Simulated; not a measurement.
# Al₂H (doublet): trial inputs and their diagnosis at angle Al2–Al1–H3 = 69.8°

2 inputs are run for Al₂H (doublet) as typed; the log has to tell whether the result can be used and what must change.

The runs use an electronic-structure code, Gaussian basis; the settings change from run to run.

24 further runs of the same task are left out: 8 for a known fault of the program, 1 for a mislabelled method, 12 that didn't finish, 3 set aside as unsound or not needed.

## (1) The system

The geometry derives from a PBE0/def2-TZVP stationary point (not a proven minimum). One angle is set to the value named; bond lengths are kept.

3 atoms, charge 0, spin multiplicity 2.

Atoms are counted from 1 here; the program's logs count them from 0.

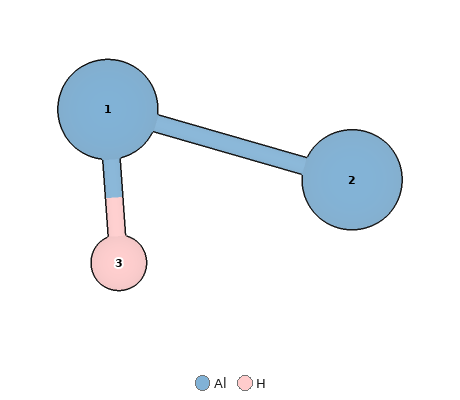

The geometry (aluminium light blue, hydrogen pink); atoms are numbered from 1 in the order of the file.

## (2) Attempt 1

File in.yaml:

```yaml
crystal:
  periodic: [false, false, false]
  atoms:
    - {symbol: Al, position_ang: [-1.101970, 0.000000, 0.734771]}
    - {symbol: Al, position_ang: [1.093526, 0.000000, -0.796828]}
    - {symbol: H, position_ang: [0.226045, 0.000000, 1.661207]}
basis:
  gaussian: {orbitals: def2-SVP}
magnetization: {spin_polarized: false, initial_magnetization: 1}
correlation: {active_space: {window: {electrons: 5, orbitals: 3}, fixed_orbitals: true, states: [{multiplicity: 2, weights: [0.5, 1, 1, 0.5]}], root: 0}}
```

Run with:

```
$ dft run in.yaml --threads 1 --pin off --events-out ev --progress --plain --max-ram 2502MiB
```

The log of the run:

```text
Functional definition: HF
  name "HF"
  cite "Fock, Z. Phys. 61, 126 (1930) doi:10.1007/BF01340294"
  parent pbe
  exchange = exact_x
  correlation = 0
654 factors; integrals over basis functions are off by at most 2.2e-7 eV
mean field evaluation 1: about -13174.0919 eV, gradient 7.3e0 eV
mean field evaluation 2: about -13174.0959 eV, gradient 7.3e0 eV
mean field evaluation 4: about -13174.6715 eV, gradient 1.0e0 eV
mean field evaluation 8: about -13174.7221 eV, gradient 1.4e-1 eV
mean field evaluation 16: about -13174.7398 eV, gradient 2.6e-1 eV
mean field evaluation 32: about -13174.7231 eV, gradient 7.5e-6 eV
mean field evaluation 64: about -13174.9217 eV, gradient 2.0e-6 eV
mean field -13174.92174893 eV, -484.1694439906 hartree, gradient 2.0e-6 eV, S^2 0.750000; 9 other end points of the search recorded, 0 dependent functions left out
reference -13174.92174893 eV, -484.1694439906 hartree; 14, 13 occupied and 27, 28 virtual orbitals, 654 factors
Error: 4 states are sought, and the space of determinants holds 3 states of this symmetry and spin
```

Wall time 1.4 s (1 thread of Intel Xeon Platinum 8259CL at 2.50GHz, shared host).

Diagnosis: The run stopped with an error. It says: «4 states are sought, and the space of determinants holds 3 states of this symmetry and spin». Cure: ask for fewer states or enlarge the space.

## (3) Attempt 2

File in.yaml:

```yaml
crystal:
  periodic: [false, false, false]
  atoms:
    - {symbol: Al, position_ang: [-1.101970, 0.000000, 0.734771]}
    - {symbol: Al, position_ang: [1.093526, 0.000000, -0.796828]}
    - {symbol: H, position_ang: [0.226045, 0.000000, 1.661207]}
basis:
  gaussian: {orbitals: "6-31G*"}
magnetization: {spin_polarized: false, initial_magnetization: 1}
hamiltonian: {xc: pbe0}
correlation: {method: sc_nevpt2, electrons: outside_noble_gas, active_space: {window: {electrons: 3, orbitals: 3}}}
scf: {lower_state_search: light}
```

The command is unchanged.

The log of the run:

```text
Error: invalid value for `correlation.active_space`: it starts from restricted Hartree–Fock orbitals; set hamiltonian.xc: hf without magnetization.spin_polarized
```

It took 0.03 s on 1 thread of Intel Xeon Platinum 8259CL at 2.50GHz, shared host.

Diagnosis: The run was refused. An active space is asked on a functional's orbitals. Cure: start from Hartree-Fock.

## (4) Summary

| attempt | level | ended | cause | time |
| --- | --- | --- | --- | --- |
| 1 | CASCI(5,3)/def2-SVP | stopped by an error | 4 states are sought, and the space of determinants holds 3 states of this symmetry and spin | 1.4 s |
| 2 | NEVPT2(3,3)/6-31G* | refused | an active space is asked on a functional's orbitals | 0.03 s |

1 stopped by an error, 1 refused.
